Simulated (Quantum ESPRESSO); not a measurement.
# Si: vibrational entropy S against temperature, fitted and tested on a withheld row

The database entry behind the starting cell differs from later determinations by our own check (about 0.1 % short), so it need not match the best structure at ambient conditions.

System: Si, 2 Si in the cell, space group Fd-3m. Cell as run: a = 3.814, b = 3.814, c = 3.814 Å, angles 60.0, 60.0, 60.0°, 2 atoms. From the study “Si (Fd-3m): interpolated phonons against the q mesh”.

Method: DFT LDA, scalar-relativistic, plane waves, PseudoDojo norm-conserving pseudopotentials (Quantum ESPRESSO 7.5). Settings shared by all rows: cutoff 32 Ry, 8×8×8 k-mesh, fixed occupations, 4×4×4 q-mesh, acoustic sum rule “simple”, DOS mesh 14×14×14. The two densest meshes still part, so the bands between solved points are not converged. Each mesh is exact only on its own points: even meshes hold the zone-boundary points at one half, odd ones interpolate them. These are harmonic frequencies at zero temperature: anharmonic shifts and linewidths and thermal expansion are left out.

Harmonic thermodynamic functions per atom, summed over the density of states scaled to three modes an atom; melting is ignored.

The table, with one value held back:

| temperature (K) | vibrational entropy S (J/mol-atom/K) |
| --- | --- |
| 0 | 0.00 |
| 50 | 0.89 |
| 100 | 4.27 |
| 200 | 12.31 |
| 300 | 19.59 |
| 400 | 25.62 |
| 500 | 30.61 |
| 600 | 34.84 |
| 700 | 38.49 |
| 800 | 41.69 |
| 900 | 44.54 |
| 1000 | ? |

Q: What vibrational entropy S should the row at temperature = 1000 K hold? Fit a suitable law to the other rows.

**Law.** At high temperature the harmonic entropy is S = 3R [ln(T/θ₀) + 1] + b/T², with kθ₀ the geometric mean of ħω, so S − 3R ln T is a straight line in 1/T² (3R = 24.943 J/(mol K), T in K). Only rows from 300 K up are used. In symbols, S − 3R ln T = c0 + c1 (10⁴/T²), with vibrational entropy S in J/mol-atom/K.

**Fit.** Least squares on 7 rows: the means are 0.0413953 for 10⁴/T² and -124.39 for S − 3R ln T; the sums about the means are Sxx = 0.00744136 and Sxy = 0.185105. So c1 = Sxy/Sxx = 24.8751 and c0 = -124.39 − c1 × 0.0413953 = -125.42.

| temperature (K) | 10⁴/T² | S − 3R ln T | computed | fit | computed − fit |
| --- | --- | --- | --- | --- | --- |
| 300 | 0.11111 | -122.6817 | 19.59 | 19.616 | -0.026 |
| 400 | 0.0625 | -123.8275 | 25.62 | 25.582 | 0.038 |
| 500 | 0.04 | -124.4035 | 30.61 | 30.588 | 0.022 |
| 600 | 0.027778 | -124.7212 | 34.84 | 34.832 | 0.008 |
| 700 | 0.020408 | -124.9162 | 38.49 | 38.494 | -0.004 |
| 800 | 0.015625 | -125.0469 | 41.69 | 41.706 | -0.016 |
| 900 | 0.012346 | -125.1349 | 44.54 | 44.562 | -0.022 |

The intercept is 3R (1 − ln θ₀), so θ₀ = exp(1 − c0/3R) = 415 K, or 288 cm⁻¹.

**Prediction.** At temperature = 1000 K, 10⁴/T² = 0.01, the fit gives S − 3R ln T = -125.1712, so the law predicts 47.132 J/mol-atom/K. The computed value is 47.10 J/mol-atom/K, 0.032 below the prediction (0.1 % of it). The row lies beyond the fitted rows, so this is an extrapolation.

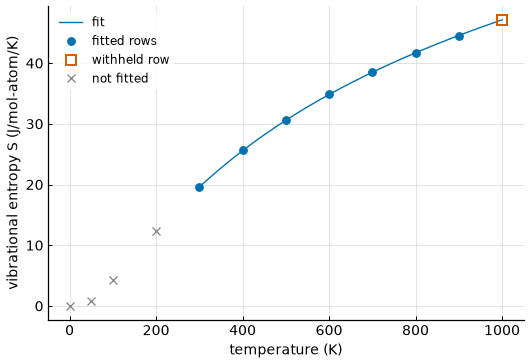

The rows, the fitted law and the withheld row.

Measured cost of this study's runs, whether or not they are used above (LDA, Si, 2 atoms, k-mesh 8×8×8, cutoff 32 Ry), on shared hosts:

| program | run | q-mesh | hardware | wall time |
| --- | --- | --- | --- | --- |
| Quantum ESPRESSO's pw.x | SCF | – | 4 MPI ranks of AMD EPYC 7B13 (Zen 3) | 1.9 s |
| Quantum ESPRESSO's ph.x | phonons by linear response | 4×4×4 | 4 MPI ranks of AMD EPYC 7B13 (Zen 3) | 4.1 min |
| Quantum ESPRESSO's matdyn.x | phonon density of states | 4×4×4 | 1 thread of AMD EPYC 7B13 (Zen 3) | 4.6 s |

Each time is that of one step. Some steps read the files of earlier runs, which need not all be listed here.

[Hosts, paths, dates, database ids (printed as entryN), source tags and the programs' standing remarks are cut or masked in the printed files.]
